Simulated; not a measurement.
The system is MgO, space group P-6m2.

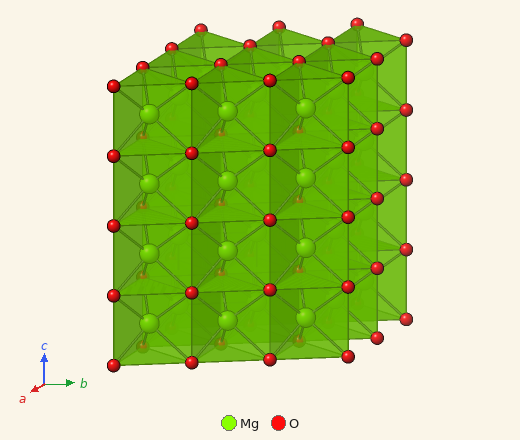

The structure (magnesium green, oxygen red). 2×2×3 cells are drawn. Some periodic images of atoms are drawn too.

```
Mg O
1.0
     2.90894    0.00000    0.00000
    -1.45447    2.51921    0.00000
     0.00000    0.00000    2.65721
Mg O
1 1
Direct
  0.00000 0.00000 0.00000
  0.33333 0.66667 0.50000
```

Computed with an electronic-structure code: DFT PBEsol, scalar-relativistic, plane waves, PAW. Settings: cutoff 420 eV, 12×12×8 k-mesh, fixed occupations, 4×4×4 q-mesh, PAW set soft 2. The crystal is polar: long-wave LO modes that the supercell lacks would add about -360 meV at 0 K by a Fröhlich model.

**Question.** Predict the U (Cartesian) at 300 K.

The lightest atom, O, moves most. Mean U (Cartesian) at 300 K: Mg1 0.0086, O2 0.0094 Å².

U (Cartesian) at 300 K (Å²), principal values of the symmetric part by kind of site:

```
atom  atoms with these values     low  middle    high    mean
 Mg1                        1  0.0069  0.0069  0.0121  0.0086
  O2                        1  0.0076  0.0076  0.0130  0.0094
```

In full for O2:

```
0.0076 0.0000 0.0000
0.0000 0.0076 0.0000
0.0000 0.0000 0.0130
```

Wall times in the study that this comes from, which may hold more runs than are used here (PBEsol, MgO, cutoff 420 eV), all on 1 × NVIDIA GB200 (shared by up to 2 runs) with 16 threads of Arm Neoverse V2, shared host:

| run | atoms | k-mesh | q-mesh | dense mesh | runs | wall time |
| --- | --- | --- | --- | --- | --- | --- |
| SCF | 2 | 9×9×6 | – | – | 1 | 1.1 s |
| cell relaxation | 2 | 9×9×8 | – | – | 2 | 2 to 3.9 s each |
| SCF, dense-mesh levels and bands, from a saved state | 2 | 9×9×8 | – | 18×18×18 | 1 | 1.6 s |
| SCF and states at listed k-points, from a saved state | 2 | 9×9×8 | – | – | 1 | 1 s |
| DFPT phonons | 2 | 9×9×8 | – | – | 1 | 6.4 s |
| DFPT phonons | 2 | 12×12×8 | 4×4×4 | – | 1 | 8.9 s |
| SCF and states at listed k-points | 128 | 2×2×2 | – | – | 13 | 3.3 to 4.9 s each |

Each time is that of one step. Some steps read the files of earlier runs, which need not all be listed here.

[Launcher and loader lines and one remark on files are left out of these logs.]

[Logs are printed without paths, hosts, clocks, repeated set-up lines and the standing remarks that a program may print on its own settings, such as how far it seeks lower states.]

[Hosts, paths, dates, database ids (printed as entryN), source tags and the programs' standing remarks are cut or masked in the printed files.]
